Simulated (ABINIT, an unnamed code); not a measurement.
# A GW chain in ABINIT: P2Ru (Pnnm), part 2 of 3

Wanted: ground state, empty states, screening and self-energy for P2Ru (Pnnm).

ABINIT 10.8.3; LDA and many-body steps on it, plane waves. Known limits of the many-body steps: not at the basis limit; no spin polarisation; d states lean on the start; no spin-orbit coupling; coarse k mesh.

So far. Step 2 (Ground state): The gap is indirect, with the least direct gap 0.49 eV higher.

### 3. Bands along the symmetry lines

Level of this step: DFT, LDA, plane waves, norm-conserving pseudopotentials (ABINIT).

The cheap functional maps the bands first; the places of the edges decide which points the dearer methods must see.

Input file run.abi:

```
acell 3*1.0 Angstrom
rprim 
  5.116900000000 0.000000000000 0.000000000000
  0.000000000000 5.891500000000 0.000000000000
  0.000000000000 0.000000000000 2.870900000000
ntypat 2
znucl 15 44
natom 6
typat 1 1 1 1 2 2
xred 
  0.161700000000 0.372700000000 0.000000000000
  0.838300000000 0.627300000000 0.000000000000
  0.661700000000 0.127300000000 0.500000000000
  0.338300000000 0.872700000000 0.500000000000
  0.000000000000 -0.000000000000 0.000000000000
  0.500000000000 0.500000000000 0.500000000000
pp_dirpath "pseudos"
pseudos "P.upf, Ru.upf"
ecut 40
iscf -2
irdden 1
kptopt 0
nkpt 100
kpt 
  0.00000000 0.00000000 0.00000000
  0.06250000 0.00000000 0.00000000
  0.12500000 0.00000000 0.00000000
  0.18750000 0.00000000 0.00000000
  0.25000000 0.00000000 0.00000000
  0.31250000 0.00000000 0.00000000
  0.37500000 0.00000000 0.00000000
  0.43750000 0.00000000 0.00000000
  0.50000000 0.00000000 0.00000000
  0.50000000 0.06250000 0.00000000
  0.50000000 0.12500000 0.00000000
  0.50000000 0.18750000 0.00000000
  0.50000000 0.25000000 0.00000000
  0.50000000 0.31250000 0.00000000
  0.50000000 0.37500000 0.00000000
  0.50000000 0.43750000 0.00000000
  0.50000000 0.50000000 0.00000000
  0.43750000 0.50000000 0.00000000
  0.37500000 0.50000000 0.00000000
  0.31250000 0.50000000 0.00000000
  0.25000000 0.50000000 0.00000000
  0.18750000 0.50000000 0.00000000
  0.12500000 0.50000000 0.00000000
  0.06250000 0.50000000 0.00000000
  0.00000000 0.50000000 0.00000000
  0.00000000 0.43750000 0.00000000
  0.00000000 0.37500000 0.00000000
  0.00000000 0.31250000 0.00000000
  0.00000000 0.25000000 0.00000000
  0.00000000 0.18750000 0.00000000
  0.00000000 0.12500000 0.00000000
  0.00000000 0.06250000 0.00000000
  0.00000000 0.00000000 0.00000000
  0.00000000 0.00000000 0.06250000
  0.00000000 0.00000000 0.12500000
  0.00000000 0.00000000 0.18750000
  0.00000000 0.00000000 0.25000000
  0.00000000 0.00000000 0.31250000
  0.00000000 0.00000000 0.37500000
  0.00000000 0.00000000 0.43750000
  0.00000000 0.00000000 0.50000000
  0.06250000 0.00000000 0.50000000
  0.12500000 0.00000000 0.50000000
  0.18750000 0.00000000 0.50000000
  0.25000000 0.00000000 0.50000000
  0.31250000 0.00000000 0.50000000
  0.37500000 0.00000000 0.50000000
  0.43750000 0.00000000 0.50000000
  0.50000000 0.00000000 0.50000000
  0.50000000 0.06250000 0.50000000
  0.50000000 0.12500000 0.50000000
  0.50000000 0.18750000 0.50000000
  0.50000000 0.25000000 0.50000000
  0.50000000 0.31250000 0.50000000
  0.50000000 0.37500000 0.50000000
  0.50000000 0.43750000 0.50000000
  0.50000000 0.50000000 0.50000000
  0.43750000 0.50000000 0.50000000
  0.37500000 0.50000000 0.50000000
  0.31250000 0.50000000 0.50000000
  0.25000000 0.50000000 0.50000000
  0.18750000 0.50000000 0.50000000
  0.12500000 0.50000000 0.50000000
  0.06250000 0.50000000 0.50000000
  0.00000000 0.50000000 0.50000000
  0.00000000 0.43750000 0.50000000
  0.00000000 0.37500000 0.50000000
  0.00000000 0.31250000 0.50000000
  0.00000000 0.25000000 0.50000000
  0.00000000 0.18750000 0.50000000
  0.00000000 0.12500000 0.50000000
  0.00000000 0.06250000 0.50000000
  0.00000000 0.00000000 0.50000000
  0.50000000 0.00000000 0.00000000
  0.50000000 0.00000000 0.06250000
  0.50000000 0.00000000 0.12500000
  0.50000000 0.00000000 0.18750000
  0.50000000 0.00000000 0.25000000
  0.50000000 0.00000000 0.31250000
  0.50000000 0.00000000 0.37500000
  0.50000000 0.00000000 0.43750000
  0.50000000 0.00000000 0.50000000
  0.00000000 0.50000000 0.00000000
  0.00000000 0.50000000 0.06250000
  0.00000000 0.50000000 0.12500000
  0.00000000 0.50000000 0.18750000
  0.00000000 0.50000000 0.25000000
  0.00000000 0.50000000 0.31250000
  0.00000000 0.50000000 0.37500000
  0.00000000 0.50000000 0.43750000
  0.00000000 0.50000000 0.50000000
  0.50000000 0.50000000 0.00000000
  0.50000000 0.50000000 0.06250000
  0.50000000 0.50000000 0.12500000
  0.50000000 0.50000000 0.18750000
  0.50000000 0.50000000 0.25000000
  0.50000000 0.50000000 0.31250000
  0.50000000 0.50000000 0.37500000
  0.50000000 0.50000000 0.43750000
  0.50000000 0.50000000 0.50000000
istwfk *1
nband 33
nbdbuf 2
tolwfr 1e-08
nstep 40
prtwf 0
prtvol 0
indata_prefix "in"
outdata_prefix "out"
tmpdata_prefix "tmp"
```

Run with:

```sh
$ OMP_NUM_THREADS=1 mpirun -n 8 abinit run.abi > log
```

Numbers of over 12 decimals in the logs are rounded to 6 here.

What it wrote:

```text
.Version 10.8.3 of ABINIT. v10.8.2 released Aug 2026.

 Symmetries : space group Pn n m (# 58); Bravais oP (primitive ortho.)
[... echo of the input left out ...]
== DATASET  1 ==================================================================
-   mpi_nproc: 8, omp_nthreads: 1 (-1 if OMP is not activated)

--- !DatasetInfo
iteration_state: {dtset: 1, }
dimensions: {natom: 6, nkpt: 100, mband: 33, nsppol: 1, nspinor: 1, nspden: 1, mpw: 7104, }
cutoff_energies: {ecut:  40.0, pawecutdg:  -1.0, }
electrons: {nelect:   5.20000000E+01, charge:   0.00000000E+00, occopt:   1.00000000E+00, tsmear:   1.00000000E-02, }

 Real(R)+Recip(G) space primitive vectors, cartesian coordinates (Bohr,Bohr^-1):
 R(1)=  9.6695396  0.0000000  0.0000000  G(1)=  0.1034175  0.0000000  0.0000000
 R(2)=  0.0000000 11.1333215  0.0000000  G(2)=  0.0000000  0.0898205  0.0000000
 R(3)=  0.0000000  0.0000000  5.4252147  G(3)=  0.0000000  0.0000000  0.1843245
 Unit cell volume ucvol=  5.8404657E+02 bohr^3
 Angles (23,13,12)=  9.00000000E+01  9.00000000E+01  9.00000000E+01 degrees

 getcut: wavevector=  0.0000  0.0000  0.0000  ngfft=  60  64  32
         ecut(hartree)=     40.000   => boxcut(ratio)=   2.01911

--- Pseudopotential description ------------------------------------------------
- P Generated using ONCVPSP code by D. R. Hamann
- 15.00000   5.00000  180309                  znucl, zion, pspdat
12 -1012 2 -1 1298                            pspcod,pspxc,lmax,lloc,mmax
     nproj     2     2     2
  pspatm : epsatm=    7.03163270
         --- l  ekb(1:nproj) -->
             0    6.795192    1.078292
             1    3.452929    0.907117
             2   -3.024864   -0.802189
 pspatm: atomic psp has been read  and splines computed

- Ru Generated using ONCVPSP code by D. R. Hamann
- 44.00000  16.00000  180309                  znucl, zion, pspdat
12 -1012 2 -1 1548                            pspcod,pspxc,lmax,lloc,mmax
     nproj     2     2     2
  pspatm : epsatm=   20.30498890
         --- l  ekb(1:nproj) -->
[...]
pspatm: atomic psp has been read  and splines computed

--------------------------------------------------------------------------------

================================================================================
 prteigrs : about to open file out_EIG
 Non-SCF case, kpt    1 (  0.00000  0.00000  0.00000), residuals and eigenvalues=
  6.60E-09  4.13E-09  2.48E-09  3.40E-09  2.85E-09  5.12E-09  7.50E-09  3.22E-09
  2.61E-09  2.43E-09  2.78E-09  6.89E-09  8.22E-09  4.23E-09  5.06E-09  3.76E-09
  4.66E-09  4.73E-09  5.26E-09  8.21E-09  7.79E-09  6.46E-09  7.73E-09  7.27E-09
[...]
1.32E-04
 -2.2666E+00 -2.2666E+00 -1.1726E+00 -1.1724E+00 -1.1667E+00 -1.1667E+00
 -1.1609E+00 -1.1607E+00 -1.2940E-01 -5.9826E-02  2.9189E-02  5.0547E-02
  1.4242E-01  1.8296E-01  2.0205E-01  2.3405E-01  2.4857E-01  2.7797E-01
[...]
Non-SCF case, kpt  100 (  0.50000  0.50000  0.50000), residuals and eigenvalues=
[...]
2.5479E-01  2.5479E-01  3.1196E-01  3.1196E-01  3.2962E-01  3.2962E-01
  3.7525E-01  3.7525E-01  4.4271E-01  4.4271E-01  4.8544E-01  4.8544E-01
[...]
--- !ResultsGS
iteration_state: {dtset: 1, }
comment   : Summary of ground state results
lattice_vectors:
- [  9.6695396,   0.0000000,   0.0000000, ]
- [  0.0000000,  11.1333215,   0.0000000, ]
- [  0.0000000,   0.0000000,   5.4252147, ]
lattice_lengths: [   9.66954,   11.13332,    5.42521, ]
lattice_angles: [ 90.000,  90.000,  90.000, ] # degrees, (23, 13, 12)
lattice_volume:   5.8404657E+02
convergence: {deltae:  0.000E+00, res2:  0.000E+00, residm:  9.994E-09, diffor:  0.000E+00, }
etotal    :  -2.30240531E+02
entropy   :   0.00000000E+00
fermie    :   3.85960023E-01
cartesian_stress_tensor: null
pressure_GPa: null
xred      :
- [  1.6170E-01,   3.7270E-01,   0.0000E+00,  P]
- [  8.3830E-01,   6.2730E-01,   0.0000E+00,  P]
- [  6.6170E-01,   1.2730E-01,   5.0000E-01,  P]
- [  3.3830E-01,   8.7270E-01,   5.0000E-01,  P]
- [  0.0000E+00,   0.0000E+00,   0.0000E+00, Ru]
- [  5.0000E-01,   5.0000E-01,   5.0000E-01, Ru]
cartesian_forces: null
force_length_stats: {min: null, max: null, mean: null, }

 Integrated electronic density in atomic spheres:
 ------------------------------------------------
 Atom  Sphere_radius  Integrated_density
[...]
================================================================================

 ----iterations are completed or convergence reached----

 Mean square residual over all n,k,spin=   53.743E-10; max=  99.937E-10
 reduced coordinates (array xred) for    6 atoms
[...]
0.000000000000      0.000000000000      0.000000000000
       0.500000000000      0.500000000000      0.500000000000

 cartesian coordinates (angstrom) at end:
    1      0.827403     2.195762     0.000000
    2      4.289497     3.695738     0.000000
    3      3.385853     0.749988     1.435450
    4      1.731047     5.141512     1.435450
    5      0.000000     0.000000     0.000000
    6      2.558450     2.945750     1.435450
 length scales=  1.889726125908  1.889726125908  1.889726125908 bohr
              =  1.000000000000  1.000000000000  1.000000000000 angstroms
 prteigrs : about to open file out_EIG
 Eigenvalues (hartree) for nkpt= 100  k points:
 kpt#   1, nband= 33, wtk=  1.00000, kpt=  0.0000  0.0000  0.0000 (reduced coord)
[...]
kpt#   2, nband= 33, wtk=  1.00000, kpt=  0.0625  0.0000  0.0000 (reduced coord)
[...]
kpt#   3, nband= 33, wtk=  1.00000, kpt=  0.1250  0.0000  0.0000 (reduced coord)
[...]
kpt#  99, nband= 33, wtk=  1.00000, kpt=  0.5000  0.5000  0.4375 (reduced coord)
[...]
0.57530
 kpt# 100, nband= 33, wtk=  1.00000, kpt=  0.5000  0.5000  0.5000 (reduced coord)
[...]
0.23497    0.23497    0.25479    0.25479    0.31196    0.31196    0.32962    0.32962
   0.37525    0.37525    0.44271    0.44271    0.48544    0.48544    0.56193    0.56262
   0.58082

== END DATASET(S) ==============================================================
================================================================================

 -outvars: echo values of variables after computation  --------
            nband          33
             nkpt         100
          spgroup          58
 [... the other variables as echoed above ...]

 Calculation completed.
```

Numbers from this step:

- gap: 0.4607 eV
- k of the valence top: 0, 0.5, 0.5
- k of the conduction bottom: 0, 0, 0.25
- least direct gap: 1.239 eV

The gap is 0.461 eV, as in the run before at this level.

Electronic bands along the path, in eV, zero at the top of the highest filled band:

```tsv
point	band 23	band 24	band 25	band 26	band 27	band 28	band 29	band 30
Γ	-1.21	-0.83	-0.53	-0.27	1.57	3.08	3.45	3.96
X	-1.05	-1.05	-0.51	-0.51	3.81	3.81	3.86	3.86
S	-0.50	-0.50	-0.40	-0.40	2.62	2.62	4.11	4.11
Y	-0.62	-0.62	-0.62	-0.62	2.77	2.77	3.07	3.07
Γ	-1.21	-0.83	-0.53	-0.27	1.57	3.08	3.45	3.96
Z	-1.08	-1.08	-0.90	-0.90	1.16	1.16	3.03	3.03
U	-2.07	-2.07	-1.24	-1.24	2.04	2.04	3.32	3.32
R	-1.53	-1.53	-0.29	-0.29	1.54	1.54	2.71	2.71
T	-1.95	-1.95	0.00	0.00	1.34	1.34	1.92	1.92
Z	-1.08	-1.08	-0.90	-0.90	1.16	1.16	3.03	3.03
jump to X	-1.05	-1.05	-0.51	-0.51	3.81	3.81	3.86	3.86
U	-2.07	-2.07	-1.24	-1.24	2.04	2.04	3.32	3.32
jump to Y	-0.62	-0.62	-0.62	-0.62	2.77	2.77	3.07	3.07
T	-1.95	-1.95	0.00	0.00	1.34	1.34	1.92	1.92
jump to S	-0.50	-0.50	-0.40	-0.40	2.62	2.62	4.11	4.11
R	-1.53	-1.53	-0.29	-0.29	1.54	1.54	2.71	2.71
```

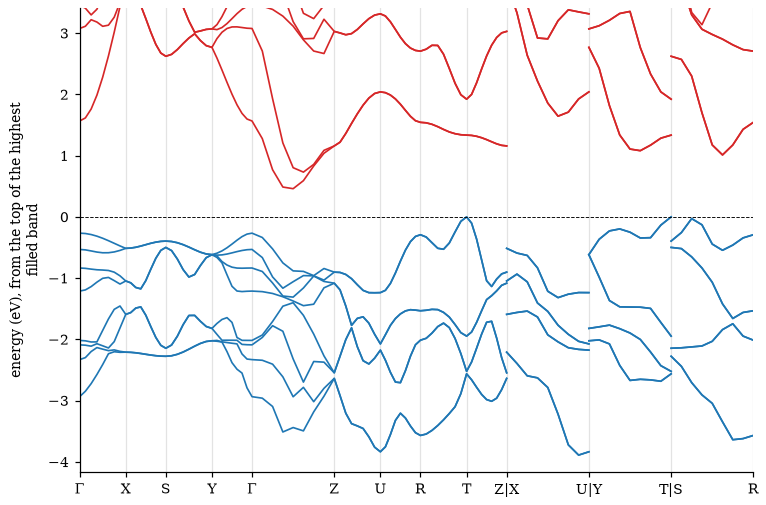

Electronic bands along the path; lines of filled and empty bands in two colours.

### 4. Empty states on the mesh, 2×2×4 mesh, 113 bands

The sums over transitions need many empty states on a uniform mesh; this step solves for them.

Input file run.abi:

```
acell 3*1.0 Angstrom
rprim 
  5.116900000000 0.000000000000 0.000000000000
  0.000000000000 5.891500000000 0.000000000000
  0.000000000000 0.000000000000 2.870900000000
ntypat 2
znucl 15 44
natom 6
typat 1 1 1 1 2 2
xred 
  0.161700000000 0.372700000000 0.000000000000
  0.838300000000 0.627300000000 0.000000000000
  0.661700000000 0.127300000000 0.500000000000
  0.338300000000 0.872700000000 0.500000000000
  0.000000000000 -0.000000000000 0.000000000000
  0.500000000000 0.500000000000 0.500000000000
pp_dirpath "pseudos"
pseudos "P.upf, Ru.upf"
ecut 40
ngkpt 2 2 4
nshiftk 1
shiftk 0 0 0
kptopt 1
chksymbreak 0
iscf -2
irdden 1
istwfk *1
nband 113
nbdbuf 10
tolwfr 1e-09
nstep 60
prtvol 0
indata_prefix "in"
outdata_prefix "out"
tmpdata_prefix "tmp"
```

What it wrote:

```text
.Version 10.8.3 of ABINIT. v10.8.2 released Aug 2026.

 Symmetries : space group Pn n m (# 58); Bravais oP (primitive ortho.)
[... echo of the input left out ...]
== DATASET  1 ==================================================================
-   mpi_nproc: 8, omp_nthreads: 1 (-1 if OMP is not activated)
-    --> not optimal distribution: autoparal keyword recommended in input file <--

--- !DatasetInfo
iteration_state: {dtset: 1, }
dimensions: {natom: 6, nkpt: 12, mband: 113, nsppol: 1, nspinor: 1, nspden: 1, mpw: 7104, }
cutoff_energies: {ecut:  40.0, pawecutdg:  -1.0, }
electrons: {nelect:   5.20000000E+01, charge:   0.00000000E+00, occopt:   1.00000000E+00, tsmear:   1.00000000E-02, }

 Real(R)+Recip(G) space primitive vectors, cartesian coordinates (Bohr,Bohr^-1):
 R(1)=  9.6695396  0.0000000  0.0000000  G(1)=  0.1034175  0.0000000  0.0000000
 R(2)=  0.0000000 11.1333215  0.0000000  G(2)=  0.0000000  0.0898205  0.0000000
 R(3)=  0.0000000  0.0000000  5.4252147  G(3)=  0.0000000  0.0000000  0.1843245
 Unit cell volume ucvol=  5.8404657E+02 bohr^3
 Angles (23,13,12)=  9.00000000E+01  9.00000000E+01  9.00000000E+01 degrees

 getcut: wavevector=  0.0000  0.0000  0.0000  ngfft=  60  64  32
         ecut(hartree)=     40.000   => boxcut(ratio)=   2.01911

--- Pseudopotential description ------------------------------------------------
- P Generated using ONCVPSP code by D. R. Hamann
- 15.00000   5.00000  180309                  znucl, zion, pspdat
12 -1012 2 -1 1298                            pspcod,pspxc,lmax,lloc,mmax
     nproj     2     2     2
  pspatm : epsatm=    7.03163270
         --- l  ekb(1:nproj) -->
             0    6.795192    1.078292
             1    3.452929    0.907117
             2   -3.024864   -0.802189
 pspatm: atomic psp has been read  and splines computed

- Ru Generated using ONCVPSP code by D. R. Hamann
- 44.00000  16.00000  180309                  znucl, zion, pspdat
12 -1012 2 -1 1548                            pspcod,pspxc,lmax,lloc,mmax
     nproj     2     2     2
  pspatm : epsatm=   20.30498890
         --- l  ekb(1:nproj) -->
[...]
pspatm: atomic psp has been read  and splines computed

--------------------------------------------------------------------------------

================================================================================
 prteigrs : about to open file out_EIG
 Non-SCF case, kpt    1 (  0.00000  0.00000  0.00000), residuals and eigenvalues=
  2.78E-10  4.18E-10  1.55E-10  2.46E-10  6.24E-10  1.25E-10  6.53E-10  1.98E-10
  3.33E-10  4.52E-10  3.13E-10  5.37E-10  7.74E-10  2.53E-10  2.87E-10  3.30E-10
  2.51E-10  7.95E-10  2.06E-10  3.80E-10  3.19E-10  3.14E-10  3.94E-10  5.96E-10
[...]
7.14E-04
 -2.2666E+00 -2.2666E+00 -1.1726E+00 -1.1724E+00 -1.1667E+00 -1.1667E+00
 -1.1609E+00 -1.1607E+00 -1.2940E-01 -5.9826E-02  2.9189E-02  5.0547E-02
  1.4242E-01  1.8296E-01  2.0205E-01  2.3405E-01  2.4857E-01  2.7797E-01
[...]
1.8579E+00  1.8580E+00  1.8854E+00  1.8980E+00  1.9082E+00  1.9251E+00
  1.9289E+00  1.9400E+00  1.9461E+00  1.9528E+00  1.9529E+00  1.9878E+00
  2.0025E+00  2.0076E+00  2.0376E+00  2.1050E+00  2.1125E+00
 prteigrs : prtvol=0 or 1, do not print more k-points.

--- !ResultsGS
iteration_state: {dtset: 1, }
comment   : Summary of ground state results
lattice_vectors:
- [  9.6695396,   0.0000000,   0.0000000, ]
- [  0.0000000,  11.1333215,   0.0000000, ]
- [  0.0000000,   0.0000000,   5.4252147, ]
lattice_lengths: [   9.66954,   11.13332,    5.42521, ]
lattice_angles: [ 90.000,  90.000,  90.000, ] # degrees, (23, 13, 12)
lattice_volume:   5.8404657E+02
convergence: {deltae:  0.000E+00, res2:  0.000E+00, residm:  9.973E-10, diffor:  0.000E+00, }
etotal    :  -2.30240531E+02
entropy   :   0.00000000E+00
fermie    :   3.85960023E-01
cartesian_stress_tensor: null
pressure_GPa: null
xred      :
- [  1.6170E-01,   3.7270E-01,   0.0000E+00,  P]
- [  8.3830E-01,   6.2730E-01,   0.0000E+00,  P]
- [  6.6170E-01,   1.2730E-01,   5.0000E-01,  P]
- [  3.3830E-01,   8.7270E-01,   5.0000E-01,  P]
- [  0.0000E+00,   0.0000E+00,   0.0000E+00, Ru]
- [  5.0000E-01,   5.0000E-01,   5.0000E-01, Ru]
cartesian_forces: null
force_length_stats: {min: null, max: null, mean: null, }

 Integrated electronic density in atomic spheres:
 ------------------------------------------------
 Atom  Sphere_radius  Integrated_density
[...]
================================================================================

 ----iterations are completed or convergence reached----

 Mean square residual over all n,k,spin=   48.219E-11; max=  99.731E-11
 reduced coordinates (array xred) for    6 atoms
[...]
0.000000000000      0.000000000000      0.000000000000
       0.500000000000      0.500000000000      0.500000000000

 cartesian coordinates (angstrom) at end:
    1      0.827403     2.195762     0.000000
    2      4.289497     3.695738     0.000000
    3      3.385853     0.749988     1.435450
    4      1.731047     5.141512     1.435450
    5      0.000000     0.000000     0.000000
    6      2.558450     2.945750     1.435450
 length scales=  1.889726125908  1.889726125908  1.889726125908 bohr
              =  1.000000000000  1.000000000000  1.000000000000 angstroms
 prteigrs : about to open file out_EIG
 Eigenvalues (hartree) for nkpt=  12  k points:
 kpt#   1, nband=113, wtk=  0.06250, kpt=  0.0000  0.0000  0.0000 (reduced coord)
[...]
1.85794    1.85797    1.88543    1.89803    1.90823    1.92507    1.92889    1.94001
   1.94611    1.95280    1.95293    1.98781    2.00249    2.00761    2.03764    2.10501
   2.11247
 prteigrs : prtvol=0 or 1, do not print more k-points.

== END DATASET(S) ==============================================================
================================================================================

 -outvars: echo values of variables after computation  --------
            nband         113
             nkpt          12
          spgroup          58
 [... the other variables as echoed above ...]

 Calculation completed.
```

Numbers from this step:

* gap: 0.4607 eV
* k of the valence top: 0, 0.5, 0.5
* k of the conduction bottom: 0, 0, 0.25
* least direct gap: 1.336 eV
* k points computed: 12
* lowest point of the top converged band, above the valence top: 40.95 eV

On this mesh the gap is 0.461 eV.

(Part 2 of 3 ends here.)

[Paths, hosts, dates, memory and timing lines, banners, echoed tables and standing remarks are left out of the program output.]

[Logs are printed without paths, hosts, clocks, repeated set-up lines and the standing remarks that a program may print on its own settings, such as how far it seeks lower states.]

[Runs of the session that timed out or met a known fault of the program may be left out.]

[Hosts, paths, dates, database ids (printed as entryN), source tags and the programs' standing remarks are cut or masked in the printed files.]

[G0W0 gaps are taken among the corrected bands and points alone; a level outside them can change the order at an edge.]

[Where the unnamed code stands beside ABINIT at settings called matched, ABINIT's density can come from a denser mesh and the files from another edition; pairs whose starting gaps differed by over 0.03 eV were left out, so agreement reads better than it is.]
